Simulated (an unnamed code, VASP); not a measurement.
# TePt in two plane-wave programs

One calculation is typed for both programs; each brings its own data sets and cutoff. How far apart do they land? The cell comes out of the VASP series on this material, whose earlier steps may have relaxed, scaled or displaced it; both programs get it as it stands.

Method: plane waves, with VASP 6.6.1 beside it; relaxation of cell and atoms at LDA, in the unnamed code.

## Step 1: Starting point

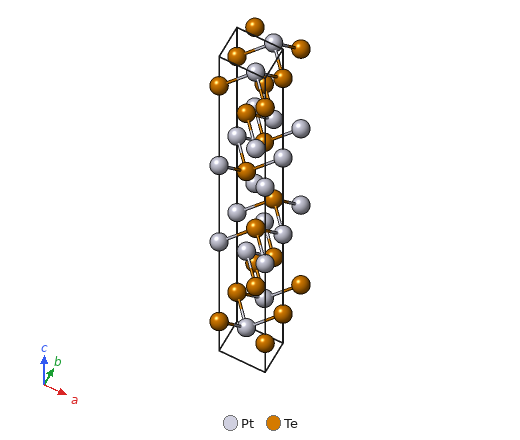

The cell as given, from a free direction (platinum light grey, tellurium orange). 1×2×1 cells are drawn. This picture shows the conventional cell, with its axes. Bonds to atoms that aren't drawn are left out. Some periodic images of atoms are drawn too.

As a file:

```xyz
4
Lattice="1.9663 1.1352 6.5825 -1.9663 1.1352 6.5825 0.0000 -2.2705 6.5825" Properties=species:S:1:pos:R:3 pbc="T T T"
Pt    0.0000    0.0000   12.4403
Pt    0.0000    0.0000    7.3072
Te    0.0000    0.0000   17.7913
Te    0.0000    0.0000    1.9562
```

## Step 2: VASP: relaxation of cell and atoms, LDA

The relaxed volume is the usual yardstick between codes: its relative difference is about their pressure difference at one cell divided by the bulk modulus.

Lines of VASP's logs that name or quote its potential files are left out.

INCAR reads:

```
SYSTEM = TePt
PREC = Accurate
ENCUT = 450
EDIFF = 1E-06
NELM = 100
ISMEAR = 1
SIGMA = 0.15
LREAL = .FALSE.
ALGO = Normal
GGA = CA
NBANDS = 22
LORBIT = 11
LWAVE = .FALSE.
LCHARG = .FALSE.
KPAR = 4
IBRION = 2
NSW = 50
ISIF = 3
EDIFFG = -0.004
```

POSCAR reads:

```
TePt
1.0
    1.9662686583      1.1352257391      6.5825037865
   -1.9662686583      1.1352257391      6.5825037865
    0.0000000000     -2.2704514783      6.5825037865
Pt Te
2 2
Direct
    0.6299703893      0.6299703893      0.6299703893
    0.3700296107      0.3700296107      0.3700296107
    0.9009388043      0.9009388043      0.9009388043
    0.0990611957      0.0990611957      0.0990611957
```

KPOINTS reads:

```
Automatic mesh
0
Gamma
10 10 10
0 0 0
```

Potentials, in the order of the species: Pt and Te (LDA family, release 64).

Started as:

```sh
> mpirun -np 4 vasp_std
```

Numbers of over 12 decimals in the logs are rounded to 6 here.

What it wrote:

```text
[banner, memory and clock lines left out]
running    4 mpi-ranks, on    1 nodes
 distrk:  each k-point on    1 cores,    4 groups
 distr:  one band on    1 cores,    1 groups

 POSCAR found type information on POSCAR PtTe
 POSCAR found :  2 types and       4 ions
 LDA part: xc-table for (Slater(with rela. corr.)+CA(PZ))
 , standard interpolation
 POSCAR, INCAR and KPOINTS ok, starting setup
 FFT: planning ... GRIDC
 FFT: planning ... GRID_SOFT
 FFT: planning ... GRID
 WAVECAR not read
 entering main loop
       N       E                     dE             d eps       ncg     rms          rms(c)
DAV:   1     0.155159299021E+03    0.15516E+03   -0.13085E+04  5104   0.115E+03
DAV:   2    -0.175159836193E+02   -0.17268E+03   -0.16088E+03  6122   0.228E+02
DAV:   3    -0.246799431285E+02   -0.71640E+01   -0.70062E+01  6134   0.464E+01
DAV:   4    -0.247847567559E+02   -0.10481E+00   -0.10473E+00  6242   0.628E+00
DAV:   5    -0.247865513517E+02   -0.17946E-02   -0.17944E-02  6184   0.779E-01    0.170E+01
DAV:   6    -0.241911385890E+02    0.59541E+00   -0.16942E+00  5668   0.107E+01    0.951E+00
DAV:   7    -0.240719818809E+02    0.11916E+00   -0.37513E-01  5308   0.527E+00    0.297E+00
DAV:   8    -0.240284548917E+02    0.43527E-01   -0.12711E-01  5482   0.310E+00    0.110E+00
DAV:   9    -0.240278827140E+02    0.57218E-03   -0.14026E-02  6024   0.714E-01    0.419E-01
DAV:  10    -0.240272289031E+02    0.65381E-03   -0.33289E-03  5764   0.410E-01    0.105E-01
DAV:  11    -0.240271979493E+02    0.30954E-04   -0.14273E-04  5960   0.767E-02    0.442E-02
DAV:  12    -0.240271942928E+02    0.36565E-05   -0.18125E-05  5968   0.313E-02    0.351E-02
DAV:  13    -0.240271930520E+02    0.12408E-05   -0.22795E-06  4154   0.112E-02    0.109E-02
DAV:  14    -0.240271928147E+02    0.23727E-06   -0.10141E-06  3068   0.659E-03
   1 F= -.24027193E+02 E0= -.24026914E+02  d E =-.240272E+02
 curvature:   0.00 expect dE= 0.000E+00 dE for cont linesearch  0.000E+00
 trial: gam= 0.00000 g(F)=  0.155E-05 g(S)=  0.149E-04 ort = 0.000E+00 (trialstep = 0.100E+01)
 search vector abs. value=  0.164E-04
 bond charge predicted
       N       E                     dE             d eps       ncg     rms          rms(c)
DAV:   1    -0.240273000802E+02   -0.10703E-03   -0.23693E-03  5524   0.373E-01    0.727E-02
DAV:   2    -0.240272006782E+02    0.99402E-04   -0.43166E-04  5452   0.188E-01    0.354E-02
DAV:   3    -0.240271859705E+02    0.14708E-04   -0.33523E-05  5392   0.516E-02    0.188E-02
DAV:   4    -0.240271837340E+02    0.22365E-05   -0.73362E-06  5782   0.129E-02    0.892E-03
DAV:   5    -0.240271831588E+02    0.57517E-06   -0.16099E-06  2984   0.876E-03
   2 F= -.24027183E+02 E0= -.24026906E+02  d E =0.965591E-05
 trial-energy change:    0.000010  1 .order    0.000009   -0.000016    0.000034
 step:   0.3266(harm=  0.3266)  dis= 0.00006  next Energy=   -24.027195 (dE=-0.268E-05)
 bond charge predicted
       N       E                     dE             d eps       ncg     rms          rms(c)
DAV:   1    -0.240272481927E+02   -0.64459E-04   -0.10767E-03  5518   0.250E-01    0.492E-02
DAV:   2    -0.240272030410E+02    0.45152E-04   -0.19545E-04  5422   0.126E-01    0.226E-02
DAV:   3    -0.240271962639E+02    0.67771E-05   -0.15121E-05  5350   0.348E-02    0.136E-02
DAV:   4    -0.240271952193E+02    0.10446E-05   -0.32828E-06  5518   0.870E-03    0.651E-03
DAV:   5    -0.240271949190E+02    0.30026E-06   -0.77787E-07  2738   0.614E-03
   3 F= -.24027195E+02 E0= -.24026917E+02  d E =-.210430E-05
 curvature:  -0.16 expect dE=-0.171E-06 dE for cont linesearch -0.677E-08
 trial: gam= 0.11403 g(F)=  0.557E-07 g(S)=  0.990E-06 ort =-0.825E-06 (trialstep = 0.865E+00)
 search vector abs. value=  0.107E-05
 reached required accuracy - stopping structural energy minimisation
```

Parts of OUTCAR (step 2):

```text
ion  position               nearest neighbor table
   1  0.630  0.630  0.630-   3 2.58   3 2.58   3 2.58   2 2.69   2 2.69   2 2.69   4 3.51   4 3.51
                             4 3.51
   2  0.370  0.370  0.370-   4 2.58   4 2.58   4 2.58   1 2.69   1 2.69   1 2.69   3 3.51   3 3.51
                             3 3.51
   3  0.901  0.901  0.901-   1 2.58   1 2.58   1 2.58   4 3.50   4 3.50   4 3.50   2 3.51   2 3.51
                             2 3.51
   4  0.099  0.099  0.099-   2 2.58   2 2.58   2 2.58   3 3.50   3 3.50   3 3.50   1 3.51   1 3.51
                             1 3.51

  LATTYP: Found a trigonal (rhomboedric) cell.
 ALAT       =     6.9630672849
 COS(alpha) =     0.8405169526

 Subroutine GETGRP returns: Found 12 space group operations
 (whereof 12 operations were pure point group operations)

The static configuration has the point symmetry D_3d.

 Found    116 irreducible k-points:

   k-points           NKPTS =    116   k-points in BZ     NKDIM =    116   number of bands    NBANDS=     22

   dimension x,y,z NGX =    48 NGY =   48 NGZ =   48
   dimension x,y,z NGXF=    96 NGYF=   96 NGZF=   96

   ENCUT  =  450.0 eV  33.07 Ry    5.75 a.u.  12.04 12.04 12.04*2*pi/ulx,y,z

   NELECT =      32.0000    total number of electrons

 k-points in reciprocal lattice and weights: Automatic mesh
   0.00000000  0.00000000  0.00000000       0.001
   0.10000000  0.00000000  0.00000000       0.006
   0.20000000  0.00000000  0.00000000       0.006
   0.30000000  0.00000000  0.00000000       0.006
   0.40000000  0.00000000 -0.00000000       0.006
   0.50000000  0.00000000 -0.00000000       0.003
   0.10000000  0.10000000  0.00000000       0.006
   0.20000000  0.10000000  0.00000000       0.012
   0.30000000  0.10000000 -0.00000000       0.012
[...]
-0.40000000  0.50000000  0.40000000       0.006
   0.50000000  0.50000000  0.50000000       0.001

 average (electrostatic) potential at core
       1 -65.4383       2 -65.4383       3 -87.0341       4 -87.0341

 E-fermi :   8.6979

 k-point     1 :       0.0000    0.0000    0.0000
  band No.  band energies     occupation
    ...
      9       5.5892      2.00000
     10       5.5892      2.00000
     11       6.7241      2.00000
     12       6.7241      2.00000
     13       6.9497      2.00000
     14       9.3287     -0.00000
     15       9.3287     -0.00000
     16       9.6434     -0.00000
     17       9.9497     -0.00000
     18      11.6265     -0.00000
    ...

 k-point     2 :       0.1000    0.0000    0.0000
  band No.  band energies     occupation
    ...
     10       5.4255      2.00000
     11       6.7072      2.00000
     12       6.7418      2.00000
     13       7.0075      2.00000
     14       8.3496      2.00494
     15       9.2767     -0.00000
     16       9.9212     -0.00000
     17      10.6137     -0.00000
     18      10.8769     -0.00000
     19      11.3368     -0.00000
    ...

 k-point     3 :       0.2000    0.0000    0.0000
  band No.  band energies     occupation
    ...
     10       5.0794      2.00000
     11       6.5807      2.00000
     12       6.6606      2.00000
     13       6.9445      2.00000
     14       7.3630      2.00000
     15       8.8999     -0.06704
     16       9.1501     -0.00017
     17      10.1275     -0.00000
     18      10.6954     -0.00000
     19      11.7461      0.00000
    ...

  Total       -0.0004289     -0.0004289     -0.0090406      0.0000000      0.0000000     -0.0000000
  in kB       -0.0077938     -0.0077938     -0.1642655      0.0000000      0.0000000     -0.0000000
  external PRESSURE =      -0.0599510 kB  Pullay stress =       0.0000000 kB

  energy-cutoff  :      450.00
  volume of cell :       88.18
      direct lattice vectors                 reciprocal lattice vectors
     1.966456414  1.135334140  6.582698413     0.254264471  0.146799661  0.050637795
    -1.966456414  1.135334140  6.582698413    -0.254264471  0.146799661  0.050637795
    -0.000000000 -2.270668279  6.582698413     0.000000000 -0.293599322  0.050637795

 POSITION                                       TOTAL-FORCE (eV/Angst)
 -----------------------------------------------------------------------------------
     -0.00000     -0.00000     12.44073        -0.000000     -0.000000      0.000518
     -0.00000     -0.00000      7.30737         0.000000      0.000000     -0.000518
     -0.00000     -0.00000     17.79176         0.000000      0.000000     -0.000556
     -0.00000     -0.00000      1.95633        -0.000000     -0.000000      0.000556
 -----------------------------------------------------------------------------------
    total drift:                               -0.000000     -0.000000      0.000000

  FREE ENERGIE OF THE ION-ELECTRON SYSTEM (eV)
  ---------------------------------------------------
  free  energy   TOTEN  =       -24.0271949190 eV

  energy  without entropy=      -24.0263605206  energy(sigma->0) =      -24.02691679

 reached required accuracy - stopping structural energy minimisation

 total charge
# of ion       s       p       d       tot
------------------------------------------
    1        0.699   0.610   8.164   9.472
    2        0.699   0.610   8.164   9.472
    3        1.398   1.865   0.098   3.362
    4        1.398   1.865   0.098   3.362
--------------------------------------------------
tot          4.194   4.950  16.525  25.669

[... 3 further parts left out ...]
```

## Step 3: unnamed code: relaxation of cell and atoms, LDA

The unnamed code runs on its default PAW (the set named soft_2) files.

The same cell, functional (in two slightly different forms), mesh and smearing now go to the unnamed code, which takes its cutoff from its data sets.

input.yaml reads:

```yaml
crystal:
  lattice:
    - [1.9662686583, 1.1352257391, 6.5825037865]
    - [-1.9662686583, 1.1352257391, 6.5825037865]
    - [0.0, -2.2704514783, 6.5825037865]
  atoms:
    - { symbol: Pt, position: [0.6299703893, 0.6299703893, 0.6299703893] }
    - { symbol: Pt, position: [0.3700296107, 0.3700296107, 0.3700296107] }
    - { symbol: Te, position: [0.9009388043, 0.9009388043, 0.9009388043] }
    - { symbol: Te, position: [0.0990611957, 0.0990611957, 0.0990611957] }
hamiltonian:
  xc: lda
  pseudopotentials: { kind: paw }
kpoints:
  mp_grid: { grid: [10, 10, 10] }
scf:
  occupations: { method: methfessel_paxton, width: 0.15 }
relax:
  f_tol: 0.01
  max_steps: 60
  cell: { stress_tol: 0.05 }
output:
  forces: true
  stress: true
```

Started as:

```sh
> dft run input.yaml --threads 4 --pin off --max-ram 9216MiB --backend cpu --events-out ev --progress --plain --runs-dir out
```

What it wrote:

```text
basis.fft_grid_basis auto: the FFT boxes are laid along the combinations [[1, 0, -1], [0, 1, -1], [0, 0, 1]] of the cell's own vectors, 3.933, 3.933 and 6.963 Å long. The dense box has 27×27×48 points. Along the cell's own vectors, as sized, it would have 48×48×48, 3.16 times as many. Of the 12 symmetry operations that the crystal satisfies within crystal.symmetry.tolerance (time reversal apart; of a slab, those that [...]
Engine: dft, aarch64-unknown-linux-gnu
Pseudopotentials: kind: paw
Pseudopotential: Pt, paw, valence charge 18, recommended cutoff 420 eV (normal), Pt.paw
Pseudopotential: Te, paw, valence charge 16, recommended cutoff 420 eV (normal), Te.paw
Functional definition: SPW92
  exchange = slater_x
  correlation = pw_c
Crystal: 4 atoms, lattice volume = 88.159 Å³
Basis set: ecut = 420 eV, 1737 PW (Γ), FFT grids on a1−a3, a2−a3, a3
Bands: 41, of which v1, the nominal top of the filled ones, is band 34 counted from 1 (33 counted from 0)
Symmetry: 12 space group operations
Space group: R-3m (ITA 166), of the structure as read, at distance tolerance 4.5e-5 Å
k-points: 116 of 1000
Non-local potential: Pt, projectors of the file, l = 0: 3, l = 1: 2, l = 2: 2, l = 3: 1
Non-local potential: Te, projectors of the file, l = 0: 2, l = 1: 2, l = 2: 2, l = 3: 2
PAW form: soft (Blöchl's): semilocal exchange-correlation on the pseudo side does not see the compensation charge
PAW frozen core: Pt, regenerated for the run's functional, and the local potential with it (the file was generated under x = pbe(κ = 0.804, μ = 0.219515), c = pbe(β = 0.066725))
PAW frozen core: Te, regenerated for the run's functional, and the local potential with it (the file was generated under x = pbe(κ = 0.804, μ = 0.219515), c = pbe(β = 0.066725))
PAW one-centre angular grid: Pt, 590 points (default); XC on 64 Gauss nodes
PAW one-centre angular grid: Te, 590 points (default); XC on 64 Gauss nodes
Initial density: superposition of atomic densities (neutral atoms: chi_scale 0, normalization atom), corrected by the library's trained network
Initial wavefunctions: pseudopotential atomic-orbital guess
Functional: x = slater, c = lda
SCF iter   1: F=—  HF=-38145.758887 eV  |F-HF|=—  |Δ(HF+E_count)|=         —  Δρ=6.68e-3  dr2=2.39e-2  ethr=1.77e-3  ⟨swp⟩=6.6  Hψ=18852  notcnv=0  defer=1
preconditioner: auto → LDOS  [metal: Δε(μ)=0.008 eV  Ē_g=8.917 eV  σ=0.150 eV  W_gap=0.04  n_scr=28 (ndim 8)  ℏωp=22.4 eV  f_vac=0.016  D(μ)=1.95/eV (n_scr^D=16)  β→1.0]
SCF iter   2: F=—  HF=-38145.756439 eV  |F-HF|=—  |Δ(HF+E_count)|=   2.45e-3  S|Δr|=    0.00e0  Δρ=3.21e-3  dr2=1.25e-2  ethr=3.51e-5  ⟨swp⟩=2.0  Hψ=8876  notcnv=0  defer=12
SCF iter   3: F=—  HF=-38145.752360 eV  |F-HF|=—  |Δ(HF+E_count)|=   4.08e-3  S|Δr|=    0.00e0  Δρ=8.98e-4  dr2=1.03e-3  ethr=1.84e-5  ⟨swp⟩=2.0  Hψ=7517  notcnv=0  defer=12
SCF iter   4: F=—  HF=-38145.752051 eV  |F-HF|=—  |Δ(HF+E_count)|=   3.09e-4  S|Δr|=    0.00e0  Δρ=1.71e-4  dr2=3.40e-5  ethr=1.52e-6  ⟨swp⟩=2.0  Hψ=7515  notcnv=0  defer=12
SCF iter   5: F=—  HF=-38145.752041 eV  |F-HF|=—  |Δ(HF+E_count)|=   9.88e-6  S|Δr|=    0.00e0  Δρ=4.13e-5  dr2=1.73e-6  ethr=5.00e-8  ⟨swp⟩=2.0  Hψ=7525  notcnv=0  defer=12
SCF iter   6: F=—  HF=-38145.752041 eV  |F-HF|=—  |Δ(HF+E_count)|=   1.75e-7  S|Δr|=    0.00e0  Δρ=1.28e-5  dr2=1.59e-7  ethr=2.54e-9  ⟨swp⟩=2.2  Hψ=7794  notcnv=0  defer=12
SCF iter   7: F=-38145.752041 eV  HF=-38145.752041 eV  |F-HF|=2.95e-9  |Δ(HF+E_count)|=   2.41e-8  S|Δr|=    0.00e0  Δρ=3.02e-6  dr2=7.69e-9  ethr=1.47e-10  ⟨swp⟩=4.7  Hψ=15084  notcnv=0
SCF 1 converged in 7 iterations: F = -38145.752041 eV  dr2 = 7.69e-9
  greatest PAW one-centre occupation: 1.000 electrons in one spin orbital (limit 2), on the Pt atom at site 1 (counted from 0), in its partial waves of l = 0
relax step   1: F+E_penalty+E_count = -38145.75204089 eV  Δ(F+E_penalty+E_count) = +0.000e0 eV  max|allowed force component| = 2.411e-2 eV/Å  Δτ_max = 0.0000 Å  P = -0.229 GPa  Ω = 88.159 Å³  (7 SCF iters, dr2 threshold 1.00e-7 eV, accepted)
[...]
relax step   2: F+E_penalty+E_count = -38145.75068552 eV  Δ(F+E_penalty+E_count) = +1.355e-3 eV  max|allowed force component| = 9.786e-2 eV/Å  Δτ_max = 0.0149 Å  P = +0.479 GPa  Ω = 88.168 Å³  energy of the carried Pulay correction = -2.724e-6 eV  (5 SCF iters, dr2 threshold 1.66e-7 eV, rejected (line search))
[...]
relax step   3: F+E_penalty+E_count = -38145.75221531 eV  Δ(F+E_penalty+E_count) = -1.744e-4 eV  max|allowed force component| = 2.114e-3 eV/Å  Δτ_max = 0.0018 Å  P = +0.009 GPa  Ω = 88.063 Å³  energy of the carried Pulay correction = +2.809e-5 eV  (8 SCF iters, accepted)
[...]
relax step   4: F+E_penalty+E_count = -38145.75218893 eV  Δ(F+E_penalty+E_count) = +2.638e-5 eV  max|allowed force component| = 2.111e-3 eV/Å  Δτ_max = 0.0000 Å  P = +0.009 GPa  Ω = 88.063 Å³  stress off target by 3.37e-2 GPa  SCF on the basis re-selected at this cell (its energy is not comparable with the rows above)  (3 SCF iters)
basis re-selected at this cell: Δ(F+E_penalty+E_count) = +2.638e-5 eV, ΔP = +0.000 GPa vs the last step (what re-selecting the basis moved, of the pressure what is left beyond the Pulay correction that the steps carried, after the strain that the cell walked since its last selection, with what the two solves' SCF thresholds leave and, on support functions, any second-order correction that the steps lacked; it is no m [...]
SCF converged after 3 iterations
Stability not checked: this state was not tested for a lower state beside it, because cold or Methfessel-Paxton smearing, or corrected tetrahedra, fill the levels in a way that the test cannot read (fill_not_monotonic; see scf.lower_state_search)
Free energy (F): -38145.752189 eV
Harris-Foulkes:  -38145.752189 eV  (|F-HF|=3.64e-11)
Internal energy: -38145.751431 eV  (E = F + TS)
E sigma→0 (E₀):  -38145.751999 eV
Entropy (-TS):   -0.000758 eV (-0.190 meV/atom)
Fermi energy:    14.828314 eV
--- Per-component energies (eV) ---
  E_band       = -910.484163
  E_kinetic    = 1646.993049
  E_local      = -6841.888772  (includes V_loc(G=0)·N_el)
  E_nonlocal   = -195.914562
  E_hartree    = 3328.727167
  E_xc         = -771.417955
  E_vxc        = -819.078463  (∫ρ·V_xc dr)
  E_paw        = -27377.167132  (= ΣΔE_a)
  E_vpaw       = -1358.049608  (= ΣTr[D̂ρ^β])
  E_aug_tail   = -0.000101  (compensation charges beyond the density's cutoff)
  E_ewald      = -7937.368187
  E_core_change = 2.285061  (= ΣΔE_core)
  E_smearing   = -0.000758  (= −TS)
  E_closure    = -0.000000  (closes the sum)
  Σ components = -38145.752189   (vs F -38145.752189, Δ=0.00e0)
--- Forces (eV/Å), atoms counted from 1 ---
  atom   1  Pt     0.00000000    -0.00000000     0.00211105
  atom   2  Pt     0.00000000     0.00000000    -0.00211105
  atom   3  Te     0.00000000     0.00000000    -0.00150371
  atom   4  Te     0.00000000    -0.00000000     0.00150371
  max |Σ_I F_I| component: 1.16e-18 eV/Å
--- Stress (GPa, compression-positive) ---
       -0.002741       0.000000      -0.000000
        0.000000      -0.002741      -0.000000
       -0.000000      -0.000000       0.033731
  P = ⅓ Tr σ = 0.0094 GPa (0.094 kbar)
--- Relaxed structure (3 steps of the walk, 2 accepted, 1 SCFs on fresh bases) ---
  F+E_penalty+E_count = -38145.75218893 eV   max|allowed force component| = 2.111e-3 eV/Å   (the final SCF, on the basis selected at the relaxed cell)
  cell:  # Å, volume = 88.0630 Å³
    - [1.965493, 1.134778, 6.580513]
    - [-1.965493, 1.134778, 6.580513]
    - [0, -2.269556, 6.580513]
  atoms:
    - { symbol: Pt, position: [0.630054, 0.630054, 0.630054] }
    - { symbol: Pt, position: [0.369946, 0.369946, 0.369946] }
    - { symbol: Te, position: [0.901031, 0.901031, 0.901031] }
    - { symbol: Te, position: [0.098969, 0.098969, 0.098969] }
```

It took 21 s on 4 threads of Arm Neoverse V1, shared host; peak memory 0.61 GiB; 82 s of CPU time.

## Step 4: Side by side

Known differences besides the PAW data sets themselves: the two LDA forms differ slightly; both relaxations stop at a tolerance, which leaves soft axes loose, and VASP keeps its plane-wave basis; the data sets hold 68 valence electrons in the unnamed code (default PAW (the set named soft_2) files) and 32 in VASP; the cutoff is 420 eV in the unnamed code and 450 eV in VASP; the unnamed code makes its cores anew for this functional, VASP keeps those of its LDA data sets; the unnamed code adds a Pulay correction to the stress that steers its cell, VASP none. Total energies have different zeros and are not compared.

The two programs side by side:

```tsv
quantity	unnamed code	VASP	difference
volume (Å³)	88.06	88.18	-0.13 %
edge a after relaxation, in the typed setting (Å)	6.961	6.963	-0.03 %
```

The walks stopped with 0.01 GPa left in the unnamed code and -0.01 GPa in VASP; each walk ends within a tolerance, so the volume difference is uncertain by about these residues over the bulk modulus, most in soft cells.

## Step 5: What came out

```yaml
difference_in_volume_relaxation_of_cell_and_atoms_lda: -0.13 %
```

In words: The difference in volume is -0.13 % (relaxation of cell and atoms, LDA), within the 1.2 % picked in this series as the mark of a large difference, as far as the stopping tolerances let one tell. How closely two codes agree says nothing of how well the functional describes the real material.

[Lines on the potential files, build, host, timing and source positions are cut from VASP's logs without a mark.]

[Logs are printed without paths, hosts, clocks, repeated set-up lines and the standing remarks that a program may print on its own settings, such as how far it seeks lower states.]

[Hosts, paths, dates, database ids (printed as entryN), source tags and the programs' standing remarks are cut or masked in the printed files.]
